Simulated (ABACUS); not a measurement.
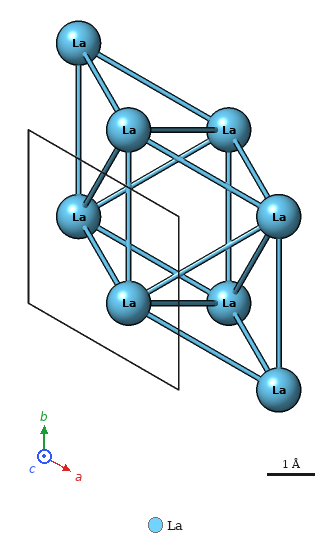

Figure 1. The structure (ball-and-stick view of the cell of the calculation, repeated 2 × 2 × 1, along the c axis).

## La: band-structure run

The run: band-structure run of La (P6₃/mmc, 2 atoms in the cell). Method and program: Kohn-Sham DFT of a periodic cell, M06-L, SG15 ONCV 1.2 PBE, no spin polarisation (ABACUS 3.10.1).

The structure derives from an entry of the Crystallography Open Database. It belongs to a series of runs on one base structure; here: bands on the converged density.

## The input
```
INPUT_PARAMETERS
suffix              La
calculation         nscf
basis_type          pw
pseudo_dir          ./
symmetry            -1
dft_functional      MGGA_X_M06_L+MGGA_C_M06_L
ecutwfc             128.0
pseudo_rcut         10
nspin               1
nbands              21
ks_solver           dav
smearing_method     fd
smearing_sigma      0.00367493
scf_thr             1e-08
scf_nmax            100
mixing_type         broyden
mixing_beta         0.7
mixing_tau          1
init_chg            file
pw_diag_thr         1e-07
out_band            1
kpar                4
```

## File STRU
```
ATOMIC_SPECIES
La 138.9055 La_ONCV_PBE-1.2.upf

LATTICE_CONSTANT
1.8897261246

LATTICE_VECTORS
3.7500000000 0.0000000000 0.0000000000
-1.8750000000 3.2475952642 0.0000000000
0.0000000000 0.0000000000 6.0700000000

ATOMIC_POSITIONS
Direct

La
0.0
2
0.6666666667 0.3333333333 0.7500000000 1 1 1
0.3333333333 0.6666666667 0.2500000000 1 1 1
```

## File KPT
```
K_POINTS
12
Line
0.00000000 0.00000000 0.00000000 10 // G
0.50000000 0.00000000 0.00000000 10 // M
0.33333333 0.33333333 0.00000000 10 // K
0.00000000 0.00000000 0.00000000 10 // G
0.00000000 0.00000000 0.50000000 10 // A
0.50000000 0.00000000 0.50000000 10 // L
0.33333333 0.33333333 0.50000000 10 // H
0.00000000 0.00000000 0.50000000 1 // A
0.50000000 0.00000000 0.50000000 10 // L
0.50000000 0.00000000 0.00000000 1 // M
0.33333333 0.33333333 0.00000000 10 // K
0.33333333 0.33333333 0.50000000 1 // H
```

Machine: 4 threads of Intel Xeon @ 2.50GHz (Skylake/Cascade Lake), 16 GiB of memory available, shared host.

Launched with:
```bash
OMP_NUM_THREADS=1 mpirun -np 4 abacus > log
```

## The program's output
```
ABACUS v3.10.1

               Atomic-orbital Based Ab-initio Computation at UStc

 ------------------------------------------------------------------------------------

 READING GENERAL INFORMATION
                           global_out_dir = OUT.La/
                           global_in_card = INPUT
                               pseudo_dir = ./
                              orbital_dir =
                                    DSIZE = 4
                                    GSIZE = 1

 READING UNITCELL INFORMATION
                                    ntype = 1
                  lattice constant (Bohr) = 1.88973
              lattice constant (Angstrom) = 1

 READING ATOM TYPE 1
                               atom label = La
                      L=0, number of zeta = 1
                      L=1, number of zeta = 1
                      L=2, number of zeta = 1
             number of atom for this type = 2

                        TOTAL ATOM NUMBER = 2
DIRECT COORDINATES
    atom                   x                   y                   z     mag                  vx                  vy                  vz
taud_La1            0.6666666667        0.3333333333        0.7500000000  0.0000        0.0000000000        0.0000000000        0.0000000000
taud_La2            0.3333333333        0.6666666667        0.2500000000  0.0000        0.0000000000        0.0000000000        0.0000000000

                          Volume (Bohr^3) = 498.86
                             Volume (A^3) = 73.9233

 Lattice vectors: (Cartesian coordinate: in unit of a_0)
                +3.75                  +0                  +0
               -1.875             +3.2476                  +0
                   +0                  +0               +6.07
 Reciprocal vectors: (Cartesian coordinate: in unit of 2 pi/a_0)
            +0.266667            +0.15396                  -0
                   -0            +0.30792                  -0
                   +0                  -0           +0.164745
 The esolver type has been set to : ksdft_pw

                PAO radial cut off (Bohr) = 10

 Read in pseudopotential file is La_ONCV_PBE-1.2.upf
                     pseudopotential type = NC
          exchange-correlation functional = PBE
                 nonlocal core correction = 0
                        valence electrons = 11
                                     lmax = 3
                           number of zeta = 0
                     number of projectors = 8
                           L of projector = 0
                           L of projector = 0
                           L of projector = 1
                           L of projector = 1
                           L of projector = 2
                           L of projector = 2
                           L of projector = 3
                           L of projector = 3
 XC functional updated to : MGGA_X_M06_L+MGGA_C_M06_L
          exchange-correlation functional = MGGA_X_M06_L+MGGA_C_M06_L
     initial pseudo atomic orbital number = 0

 SETUP THE ELECTRONS NUMBER
            electron number of element La = 11
      total electron number of element La = 22
            AUTOSET number of electrons:  = 22
                           occupied bands = 11
                                   NBANDS = 21
                                   NLOCAL = 18

%%%%%%%%%%%%%%%%%%%%%%%%%%%%%%%%%%%%%%%%%%%%%%%%%%%%%%%%%%%%%%%%%%%%%%%%%%%%%%%%%%%%%%%%%%%%%%%%%%%%%%%%%%
 Warning: the number of valence electrons in pseudopotential > 3 for La: [Xe] 5d1 6s2
 Pseudopotentials with additional electrons can yield (more) accurate outcomes, but may be less efficient.
 If you're confident that your chosen pseudopotential is appropriate, you can safely ignore this warning.
%%%%%%%%%%%%%%%%%%%%%%%%%%%%%%%%%%%%%%%%%%%%%%%%%%%%%%%%%%%%%%%%%%%%%%%%%%%%%%%%%%%%%%%%%%%%%%%%%%%%%%%%%%

 SETUP THE PLANE WAVE BASIS
 energy cutoff for charge/potential (unit:Ry) = 512
            fft grid for charge/potential = [ 54, 54, 90 ]
                        fft grid division = [ 1, 1, 1 ]
        big fft grid for charge/potential = [ 54, 54, 90 ]
                                     nbxx = 262440
                                     nrxx = 262440

 SETUP PLANE WAVES FOR CHARGE/POTENTIAL
                    number of plane waves = 97763
                         number of sticks = 1777

 PARALLEL PW FOR CHARGE/POTENTIAL
     PROC   COLUMNS(POT)             PW
        1           1777          97763
 --------------- sum -------------------
        1           1777          97763
                            number of |g| = 4235
                                  max |g| = 46.3101
                                  min |g| = 0

----------- Double Check Mixing Parameters Begin ------------
mixing_type: broyden
mixing_beta: 0.7
mixing_gg0: 1
mixing_gg0_min: 0.1
mixing_ndim: 8
----------- Double Check Mixing Parameters End ------------

 SETUP K-POINTS
                                    nspin = 1
                                   nkstot = 93
K-POINTS DIRECT COORDINATES
 KPOINTS    DIRECT_X    DIRECT_Y    DIRECT_Z  WEIGHT
       1  0.00000000  0.00000000  0.00000000  1.0000
       2  0.05000000  0.00000000  0.00000000  1.0000
       3  0.10000000  0.00000000  0.00000000  1.0000
       4  0.15000000  0.00000000  0.00000000  1.0000
       5  0.20000000  0.00000000  0.00000000  1.0000
       6  0.25000000  0.00000000  0.00000000  1.0000
       7  0.30000000  0.00000000  0.00000000  1.0000
       8  0.35000000  0.00000000  0.00000000  1.0000
       9  0.40000000  0.00000000  0.00000000  1.0000
      10  0.45000000  0.00000000  0.00000000  1.0000
      11  0.50000000  0.00000000  0.00000000  1.0000
      12  0.48333333  0.03333333  0.00000000  1.0000
      13  0.46666667  0.06666667  0.00000000  1.0000
      14  0.45000000  0.10000000  0.00000000  1.0000
      15  0.43333333  0.13333333  0.00000000  1.0000
      16  0.41666666  0.16666666  0.00000000  1.0000
      17  0.40000000  0.20000000  0.00000000  1.0000
      18  0.38333333  0.23333333  0.00000000  1.0000
      19  0.36666666  0.26666666  0.00000000  1.0000
      20  0.35000000  0.30000000  0.00000000  1.0000
      21  0.33333333  0.33333333  0.00000000  1.0000
      22  0.30000000  0.30000000  0.00000000  1.0000
      23  0.26666666  0.26666666  0.00000000  1.0000
      24  0.23333333  0.23333333  0.00000000  1.0000
      25  0.20000000  0.20000000  0.00000000  1.0000
      26  0.16666666  0.16666666  0.00000000  1.0000
      27  0.13333333  0.13333333  0.00000000  1.0000
      28  0.10000000  0.10000000  0.00000000  1.0000
      29  0.06666667  0.06666667  0.00000000  1.0000
      30  0.03333333  0.03333333  0.00000000  1.0000
[... 63 further k points ...]

           k-point number in this process = 24
       minimum distributed K point number = 23

[... K-POINTS CARTESIAN COORDINATES: 24 rows ...]

[... K-POINTS DIRECT COORDINATES: 24 rows ...]

 SETUP PLANE WAVES FOR WAVE FUNCTIONS
     energy cutoff for wavefunc (unit:Ry) = 128
              fft grid for wave functions = [ 54, 54, 90 ]
                    number of plane waves = 14293
                         number of sticks = 499

 PARALLEL PW FOR WAVE FUNCTIONS
     PROC   COLUMNS(POT)             PW
        1            499          14293
 --------------- sum -------------------
        1            499          14293

 SETUP NONLOCAL PSEUDOPOTENTIALS IN PLANE WAVE BASIS
 La non-local projectors:
 projector 1 L=0
 projector 2 L=0
 projector 3 L=1
 projector 4 L=1
 projector 5 L=2
 projector 6 L=2
 projector 7 L=3
 projector 8 L=3
      TOTAL NUMBER OF NONLOCAL PROJECTORS = 64

 Init Non-Local PseudoPotential table :
 Init Non-Local-Pseudopotential done.

                                     npwx = 12224

 -------------------------------------------
 NONSELF-CONSISTENT
 -------------------------------------------
                                 init_chg = file
 try to read charge from file
 Read in the charge density: OUT.La//La-CHARGE-DENSITY.restart
 try to read kinetic energy density from file
 Read in the kinetic energy density: OUT.La//La-TAU-DENSITY.restart

 PW ALGORITHM --------------- ION=   1  ELEC=   1--------------------------------

 k(1/93) Iter steps (avg)=104 threshold=1e-07

 k(2/93) Iter steps (avg)=138 threshold=1e-07

 k(3/93) Iter steps (avg)=105 threshold=1e-07
 k(4/93) Iter steps (avg)=119 threshold=1e-07
 k(5/93) Iter steps (avg)=92 threshold=1e-07
 k(6/93) Iter steps (avg)=132 threshold=1e-07
 k(7/93) Iter steps (avg)=87 threshold=1e-07

 k(8/93) Iter steps (avg)=52 threshold=1e-07
 k(9/93) Iter steps (avg)=52 threshold=1e-07
 k(10/93) Iter steps (avg)=61 threshold=1e-07
 k(11/93) Iter steps (avg)=48 threshold=1e-07
 k(12/93) Iter steps (avg)=48 threshold=1e-07
 k(13/93) Iter steps (avg)=49 threshold=1e-07
 k(14/93) Iter steps (avg)=48 threshold=1e-07
 k(15/93) Iter steps (avg)=48 threshold=1e-07
 k(16/93) Iter steps (avg)=50 threshold=1e-07
 k(17/93) Iter steps (avg)=49 threshold=1e-07
 k(18/93) Iter steps (avg)=53 threshold=1e-07
 k(19/93) Iter steps (avg)=51 threshold=1e-07
 k(20/93) Iter steps (avg)=52 threshold=1e-07
 k(21/93) Iter steps (avg)=55 threshold=1e-07
 k(22/93) Iter steps (avg)=54 threshold=1e-07
 k(23/93) Iter steps (avg)=68 threshold=1e-07
 k(24/93) Iter steps (avg)=62 threshold=1e-07
[... levels at 24 k points of this process ...]

 Density error is 0.00000000000
                          Error Threshold = 1.00000000000e-07
----------------------------------------------------------
     Energy           Rydberg                 eV
----------------------------------------------------------
 E_KohnSham     -127.8686130338      -1739.7417326169
 E_KS(sigma->0) -127.8675940663      -1739.7278688524
 E_Harris       -127.8686130338      -1739.7417326169
 E_band         -7.1222078543        -96.9026091586
 E_one_elec     -14.8449545866       -201.9759689286
 E_Hartree      15.3592924471        208.9738945290
 E_xc           -17.3488204637       -236.0428118850
 E_Ewald        -111.0320924956      -1510.6691188033
 E_entropy(-TS) -0.0020379351        -0.0277275290
 E_descf        0.0000000000         0.0000000000
 E_exx          0.0000000000         0.0000000000
 E_Fermi        0.8290084920         11.2792391822
----------------------------------------------------------

 charge density convergence is achieved
 final etot is -1739.7417326 eV
 EFERMI = 11.279239182 eV

 STATE ENERGY(eV) AND OCCUPATIONS    NSPIN == 1
 1/24 kpoint (Cartesian) = 0.0000 0.0000 0.0000 (12215 pws)
       1       -22.5701      0.0215054
       2       -22.3796      0.0215054
       3       -6.51025      0.0215054
       4       -5.36710      0.0215054
       5       -5.36710      0.0215054
       6       -5.18790      0.0215054
       7       -5.18790      0.0215054
       8       -5.17516      0.0215054
       9        8.17611      0.0215054
      10        9.52266      0.0215054
      11        12.4102    3.22721e-12
      12        12.6096    5.98890e-14
      13        12.6096    5.98890e-14
      14        13.0149    1.80732e-17
      15        13.0149    1.80732e-17
      16        13.0418    1.05436e-17
      17        13.1217    2.13307e-18
      18        13.1222    2.11205e-18
      19        13.2513    1.59739e-19
      20        13.2513    1.59670e-19
      21        13.3321    3.17667e-20

 2/24 kpoint (Cartesian) = 0.013333 0.0076980 0.0000 (12219 pws)
       1       -22.5663      0.0215054
       2       -22.3778      0.0215054
       3       -6.50029      0.0215054
       4       -5.39322      0.0215054
       5       -5.37535      0.0215054
       6       -5.21488      0.0215054
       7       -5.19129      0.0215054
       8       -5.17930      0.0215054
       9        8.24148      0.0215054
      10        9.58388      0.0215054
      11        12.2003    2.15098e-10
      12        12.6415    3.16022e-14
      13        12.7600    2.95686e-15
      14        12.8603    3.97771e-16
      15        12.9422    7.73070e-17
      16        13.0097    2.00272e-17
      17        13.0311    1.30626e-17
      18        13.2055    3.99500e-19
      19        13.2412    1.95418e-19
      20        13.2893    7.46454e-20
      21        13.3673    1.56891e-20

 3/24 kpoint (Cartesian) = 0.026667 0.015396 0.0000 (12220 pws)
       1       -22.5551      0.0215054
       2       -22.3725      0.0215054
       3       -6.47082      0.0215054
       4       -5.46858      0.0215054
       5       -5.39884      0.0215054
       6       -5.29194      0.0215054
       7       -5.20146      0.0215054
       8       -5.19184      0.0215054
       9        8.43026      0.0215054
      10        9.75567      0.0215054
      11        11.8923    1.01829e-07
      12        12.6147    5.40356e-14
      13        12.6449    2.95727e-14
      14        12.7292    5.47242e-15
      15        12.8895    2.21734e-16
      16        12.9197    1.21178e-16
      17        13.0739    5.55382e-18
      18        13.1234    2.06188e-18
      19        13.3557    1.97888e-20
      20        13.3686    1.52914e-20
      21        13.4388    3.75636e-21

 4/24 kpoint (Cartesian) = 0.040000 0.023094 0.0000 (12178 pws)
       1       -22.5374      0.0215054
       2       -22.3646      0.0215054
       3       -6.42314      0.0215054
       4       -5.58462      0.0215054
       5       -5.43425      0.0215054
       6       -5.40845      0.0215054
       7       -5.21812      0.0215054
       8       -5.21303      0.0215054
       9        8.72028      0.0215054
      10        9.99503      0.0215054
      11        11.6082    2.98086e-05
      12        12.1743    3.61763e-10
      13        12.4381    1.84931e-12
      14        12.7807    1.95449e-15
      15        12.8493    4.95599e-16
      16        13.0275    1.40287e-17
      17        13.0413    1.06481e-17
      18        13.1293    1.83378e-18
      19        13.4324    4.27082e-21
      20        13.4328    4.23519e-21
      21        13.4960    1.19603e-21

 5/24 kpoint (Cartesian) = 0.053333 0.030792 0.0000 (12166 pws)
       1       -22.5144      0.0215054
       2       -22.3549      0.0215054
       3       -6.35947      0.0215054
       4       -5.72857      0.0215054
       5       -5.54972      0.0215054
       6       -5.47728      0.0215054
       7       -5.24320      0.0215054
       8       -5.24014      0.0215054
       9        9.07317      0.0215054
      10        10.2012      0.0215054
      11        11.4430    0.000782755
      12        11.6991    4.85043e-06
      13        12.2850    3.95060e-11
      14        12.6868    1.27924e-14
      15        12.9226    1.14489e-16
      16        12.9712    4.33001e-17
      17        13.1393    1.50055e-18
      18        13.1839    6.15429e-19
      19        13.4502    2.99066e-21
      20        13.4804    1.63634e-21
      21        13.5503    4.03812e-22

 6/24 kpoint (Cartesian) = 0.066667 0.038490 0.0000 (12190 pws)
       1       -22.4880      0.0215054
       2       -22.3450      0.0215054
       3       -6.28290      0.0215054
       4       -5.88515      0.0215054
       5       -5.69997      0.0215054
       6       -5.52329      0.0215054
       7       -5.28242      0.0215054
       8       -5.26550      0.0215054
       9        9.43063      0.0215054
      10        10.2383      0.0215054
      11        11.2431      0.0144766
      12        11.4923    0.000299170
      13        12.2541    7.33222e-11
      14        12.6152    5.34827e-14
      15        12.8143    9.98957e-16
      16        13.0725    5.71223e-18
      17        13.2190    3.04530e-19
      18        13.2301    2.44241e-19
      19        13.4050    7.39026e-21
      20        13.5033    1.03432e-21
      21        13.5439    4.59036e-22

[... levels at 18 further k points ...]

 --------------------------------------------
 !FINAL_ETOT_IS -1739.741732616938 eV
 --------------------------------------------

 Output bands in file: OUT.La/BANDS_1.dat
```

## Standard output
```
ABACUS v3.10.1

               Atomic-orbital Based Ab-initio Computation at UStc

 dft_functional readin is: MGGA_X_M06_L+MGGA_C_M06_L
 dft_functional in pseudopot file is: PBE
 Please make sure this is what you need

%%%%%%%%%%%%%%%%%%%%%%%%%%%%%%%%%%%%%%%%%%%%%%%%%%%%%%%%%%%%%%%%%%%%%%%%%%%%%%%%%%%%%%%%%%%%%%%%%%%%%%%%%
 Warning: the number of valence electrons in pseudopotential > 3 for La: [Xe] 5d1 6s2
 Pseudopotentials with additional electrons can yield (more) accurate outcomes, but may be less efficient.
 If you're confident that your chosen pseudopotential is appropriate, you can safely ignore this warning.
%%%%%%%%%%%%%%%%%%%%%%%%%%%%%%%%%%%%%%%%%%%%%%%%%%%%%%%%%%%%%%%%%%%%%%%%%%%%%%%%%%%%%%%%%%%%%%%%%%%%%%%%%

 UNIFORM GRID DIM        : 54 * 54 * 90
 UNIFORM GRID DIM(BIG)   : 54 * 54 * 90
func,idMGGA_X_M06_L 203
func,idMGGA_C_M06_L 233
 ---------------------------------------------------------
 ---------------------------------------------------------
 SPIN    KPOINTS         PROCESSORS  THREADS
 1       93              4           4
 ---------------------------------------------------------
 Use plane wave basis
 ---------------------------------------------------------
 ELEMENT NATOM       XC
 La      2
 ---------------------------------------------------------
 Initial plane wave basis and FFT box
 ---------------------------------------------------------
 -------------------------------------------
 NONSELF-CONSISTENT :
 -------------------------------------------
 START CHARGE      : file
 ITER       ETOT/eV          EDIFF/eV         DRHO         DKIN     TIME/s
 DA1     -1.73974173e+03   0.00000000e+00   0.0000e+00   0.0000e+00 650.46
```

## Summary

| quantity | value |
| --- | --- |
| outcome | converged |
| space group (tolerance 0.01 Å) | P6₃/mmc (194) |
| electrons treated | 22 |
| Fermi energy of the self-consistent step | 11.200 eV |
| wall time | 11 min (CPU time 43 min) |
| peak memory | 1.1 GiB |
